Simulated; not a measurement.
# Charge state +3 of V_N in GaN (P6_3mc), part 2 of 2

Aim: the structure, spin and electronic states of V_N in GaN (P6_3mc) with charge +3. The model is a cell of 72 host atoms with 1 N taken out.

Plane-wave PAW DFT, r2SCAN; relaxation and single points of a defect supercell at fixed charge in a uniform background.

So far: Starting point; Geometry, r2SCAN.

## (3) Single point on the relaxed structure

Level of this step: plane-wave PAW DFT, r2SCAN; single point of a charged defect supercell on the structure relaxed with r2SCAN; PAW set soft_1.

Defect states can disperse in a cell of this size, so the energy is taken again at a 2×2×2 shifted mesh, on the relaxed structure. This run also reports how far each state near the gap is spread.

The sampling is now a 2×2×2 shifted mesh.

Contents of qp3.point/input.yaml:

```yaml
crystal:
  checkpoint: "../qp3.relax.run"
  host: checkpoint
total_charge: 3
basis:
  ecutwfc: 500
  xc_grid: 2
hamiltonian:
  xc: r2scan
  pseudopotentials: { kind: paw, paw: { folder: soft_1 } }
kpoints:
  mp_grid: { grid: [2, 2, 2], shift: [0.5, 0.5, 0.5] }
scf:
  occupations: { method: fermi_dirac, width: 0.01 }
  max_iter: 100
output:
  forces: true
  eigenvalues: true
  charged_corrections:
    epsilon: [5.83, 5.83, 6.02]
    static_epsilon: [10.1, 10.1, 11.19]
    defect_position: [0.555556, 0.444444, 0.437947]
  eigenstates: { localisation: true }
  populations: true
  band_densities: [{ bands: [v1, v1] }, { bands: [c1, c1] }]
  write_density: true
  write_potential: true
  volumetric_format: npy
checkpoint:
  read: "../qp3.relax.run"
  write: "../qp3.point.run"
  compress: false
  write_wavefunctions: false
  write_every: 100000
```

Launch:

```
$ dft run input.yaml --threads 8 --pin off --max-ram 15073MiB --backend cpu --events-out ev --progress --plain --runs-dir out
```

Numbers of over 12 decimals in the logs are rounded to 6 here.

Log:

```text
[...]
crystal.checkpoint: the structure is that of <dir>, a `relax` run, at its step 7: its result, under r2scan at a charge of 3 e; 71 atoms read, 0 with a starting moment; crystal.structure_sha256 for this input is
[...]
Crystal: 71 atoms, lattice volume = 818.845 Å³
Basis set: ecut = 500 eV, 20899 PW (Γ), exchange–correlation on 144×144×160 points (8 copies of the dense FFT grid, shifted against one another)
Bands: 391, of which v1, the nominal top of the filled ones, is band 320 counted from 1 (319 counted from 0)
Symmetry: 1 space group operations
[...]
k-points: 4 of 8 (time reversal used)
[...]
Stability of the state it starts from, as read at its close in the unpolarized treatment: not read negative (Ritz values of 1 − χ₀K, real part plus size of imaginary part, from 1.1 to 1.3, by its mixing steps under no symmetry)
[...]
SCF iter   8: F=-149992.702005 eV  HF=-149992.702005 eV  |F-HF|=1.72e-9  |Δ(HF+E_count)|=   1.46e-8  Δρ=1.08e-6  dr2=1.14e-8  dr2_τ=7.25e-10  ethr=1.56e-11  ⟨swp⟩=6.2  Hψ=7981  notcnv=0
SCF 1 converged in 8 iterations: F = -149992.702005 eV  dr2 = 1.14e-8
[...]
SCF converged after 8 iterations
Free energy (F): -149992.702005 eV
[...]
Internal energy: -149992.702005 eV  (E = F + TS)
E sigma→0 (E₀):  -149992.702005 eV
Fermi energy:    9.967778 eV
[...]
--- Forces (eV/Å), atoms counted from 1 ---
  atom   1  Ga    -0.00954620    -0.00155429     0.01138287
  atom   2  Ga     0.01292647    -0.01364688     0.00425885
  atom   3  N      0.01924711    -0.02759766     0.01274391
  [... 7 atoms left out ...]
  atom  11  N      0.02476141     0.04048260     0.00098148
  [... 14 atoms left out ...]
  atom  26  Ga    -0.00273453     0.01370211    -0.00894704
  atom  27  N      0.00864580    -0.02279656    -0.00142010
  [... 5 atoms left out ...]
  atom  33  Ga     0.00841570    -0.00536631     0.00640842
  atom  34  Ga     0.00709857    -0.01155231    -0.01825364
  [... 7 atoms left out ...]
  atom  42  N     -0.01668469    -0.03542373    -0.00539727
  [... 14 atoms left out ...]
  atom  57  Ga    -0.01131138    -0.00777246    -0.00965138
  atom  58  N      0.02586275     0.01382974    -0.00766538
  [... 7 atoms left out ...]
  atom  66  N      0.03236948    -0.00528264     0.00821766
  [... 5 atoms left out ...]
  max |Σ_I F_I| component: 5.46e-3 eV/Å
[...]
F Makov-Payne    = n/a  (the rows are of the electrons' constant alone; dft place-levels tells what screens the charge)
[...]
--- Band table (eV) ---
[...]
[... further k-points left out ...]
--- Löwdin populations: 71 sites ---
  site symbol       q [e]
     0     Ga     12.1075
     1     Ga     12.1069
     2      N      5.7820
  [... 7 atoms left out ...]
    10      N      5.7824
  [... 14 atoms left out ...]
    25     Ga     12.1088
    26      N      5.7826
  [... 5 atoms left out ...]
    32     Ga     12.1074
    33     Ga     12.1082
  [... 7 atoms left out ...]
    41      N      5.7825
  [... 14 atoms left out ...]
    56     Ga     12.1088
    57      N      5.7826
  [... 7 atoms left out ...]
    65      N      5.7820
  [... 5 atoms left out ...]
  spilling = 0.001687 (of n_electrons = 640.000000)
--- Band densities, each state counted as filled ---
  window                                       electrons  max residual (eV)  cut levels
  bands: [v1, v1]                               2.000000             1.8e-9           0
  bands: [c1, c1]                               2.000000             9.2e-5           0
```

It took 86 s on 8 threads of Arm Neoverse V2, shared host; peak memory 7.1 GiB.

Under r2SCAN at a 2×2×2 shifted mesh the largest force component on this structure is 0.04 eV/Å.

States next to the filling edge at the first k-point, on the run's own zero (eigenstates.tsv). The participation number counts the atoms that a state is spread over, of 71; bands count from 0.

```
spin  band  energy (eV)  occupation  participation  largest share on  share
both   314        8.635        2.00           36.4                N4   0.06
both   315        8.738        2.00           40.1               N46   0.05
both   316        8.750        2.00           38.2               N62   0.06
both   317        8.813        2.00           36.5               N12   0.05
both   318        9.001        2.00           40.9               N50   0.04
both   319        9.079        2.00           35.2               N23   0.06
both   320       10.907        0.00           11.8              Ga34   0.16
both   321       12.877        0.00           19.7              Ga57   0.14
both   322       13.263        0.00           25.7              Ga34   0.10
both   323       13.352        0.00           17.7              Ga34   0.16
both   324       13.507        0.00           19.8              Ga33   0.16
```

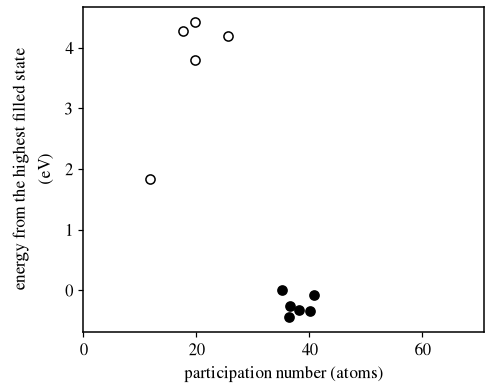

States next to the filling edge at the first k-point: energy against spread. Filled marks are occupied, open marks empty.

Under r2SCAN at the first k-point of a 2×2×2 shifted mesh, the highest filled state is spread over 35 of 71 atoms, and the lowest empty one, 1.83 eV above it, is spread over 12 of 71 atoms.

Löwdin populations of the atoms near the centre, and their excess over far atoms of the same element, which can also hold differences between inequivalent host sites (the log counts sites from 0):

```
atom  distance from the centre (Å)  electrons  excess
Ga26                          2.32     12.109  -0.010
Ga57                          2.32     12.109  -0.010
Ga34                          2.32     12.108  -0.011
Ga33                          2.41     12.107  -0.012
 N27                          3.17      5.783  -0.016
 N58                          3.17      5.783  -0.016
  N3                          3.18      5.782  -0.016
 N66                          3.18      5.782  -0.016
```

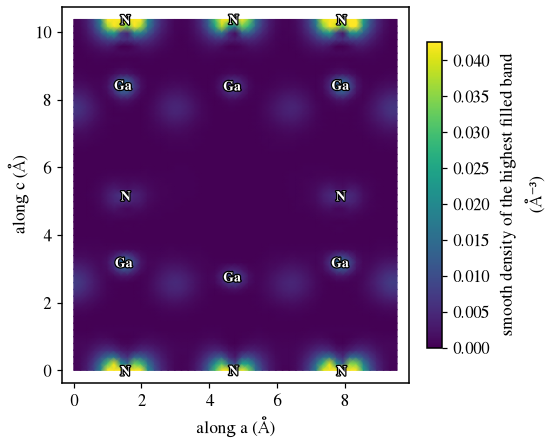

Smooth density of the highest filled band in the ac plane at fractional y = 0.444, through the centre, with atoms of Ga and N within 0.45 Å of it.

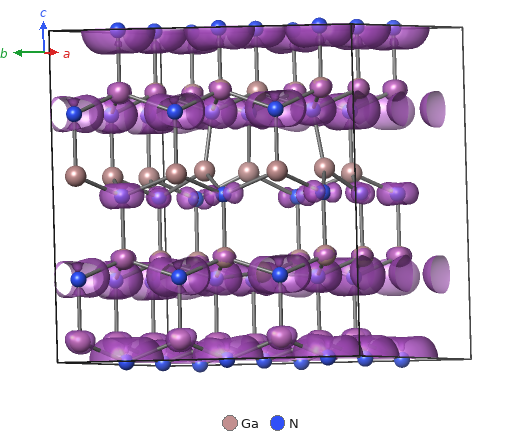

Surface of smooth density of the highest filled band = 0.0057 Å⁻³, which holds about 70 % of the integral of its size.

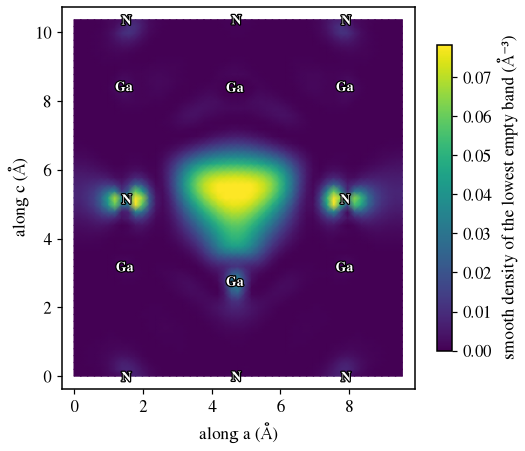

Smooth density of the lowest empty band in the ac plane at fractional y = 0.444, through the centre, with atoms of Ga and N within 0.45 Å of it.

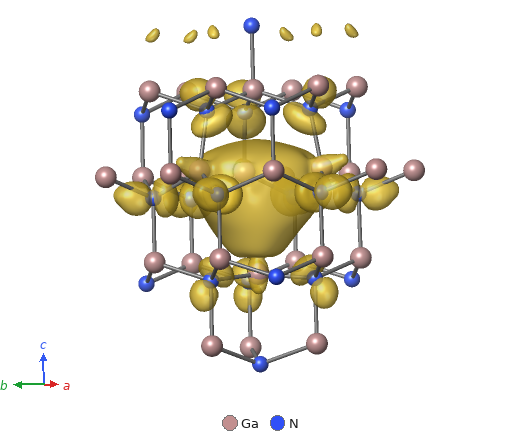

Surface of smooth density of the lowest empty band = 0.01 Å⁻³, which holds about 70 % of the integral of its size. Atoms within 5.5 Å of the centre are drawn.

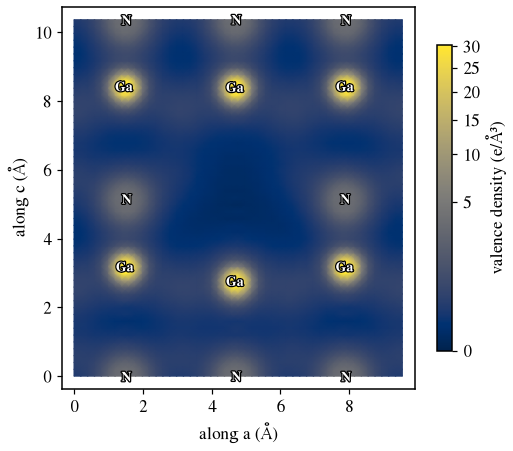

Valence density in the ac plane at fractional y = 0.444, through the centre, with atoms of Ga and N within 0.45 Å of it. It is the smooth field of the valence electrons, not physical close to the nuclei. The colour scale is stretched toward low values.

From the caveats of place-levels on the r2SCAN run of this state at a 2×2×2 shifted mesh, each cut to its opening words:

- charge +3: it parts from the run at its places by a charge that spreads by about 1.5 Å along one vector (1.4 Å or more is wide), by its potential at epsilon [5.83, 5.83, [...]
- charge +3: its alignment with the host at atomic sites is doubtful: the mean over the far sites moves by -0.1252 eV from their farther parts to their nearer, more than [...]
- charge +3: its displacements don't fall off away from the defect: farther atoms stand 0.012 Å off the host's places

## (4) Outcome

```
charge                                                                 : +3
total moment                                                           : none, the run has no spin polarisation
energy gained in the first finished relaxation of this state as set up : 3.64 eV, from the randomly displaced start
largest displacement from the ideal sites                              : 0.45 Å
atoms nearest to the centre                                            : Ga 2.32, Ga 2.32, Ga 2.32, Ga 2.41, N 3.17, N 3.17, N 3.18, N 3.18, N 3.18, N 3.18, N 3.19, N 3.19, N 3.19, N 3.19 Å
highest filled state at the first k-point                              : spread over 35 of 71 atoms
lowest empty state at the first k-point                                : 1.83 eV above it, spread over 12 of 71 atoms
```

What this shows: At charge +3 the cell relaxes by 3.64 eV from its start (a figure that depends in part on that start) in its first finished relaxation; after the last one (r2SCAN) atoms stand up to 0.45 Å from the ideal sites; at the first k-point the highest filled state is spread over 35 of 71 atoms and the lowest empty one lies 1.83 eV above it. place-levels (r2SCAN) holds charge +3 at 0 μB, and puts (+3/+2) at -0.23 eV above the valence top, with a gap of 2.35 eV. The energy fell by 3.644 eV from the randomly displaced start; against the sites as typed, Ga33 ends farthest off, by 0.45 Å, once the mean shift is taken out. Against a neutral run at the same places, place-levels reads the difference in charge as wide (1.47 Å where it is widest against the cell, wide from 1.43 Å); the carrier so read can be that of either run. Limits: r2SCAN makes the gap too small and tends to spread out bound carriers.

[Logs are printed without paths, hosts, clocks, repeated set-up lines and the standing remarks that a program may print on its own settings, such as how far it seeks lower states.]

[Hosts, paths, dates, database ids (printed as entryN), source tags and the programs' standing remarks are cut or masked in the printed files.]

[A defect's name tells the site on which it was built; relaxed atoms can leave that site.]

[For some hosts the program warned that the k-mesh of the response run may be too coarse for force constants and the static dielectric constant; such warnings are not shown here.]
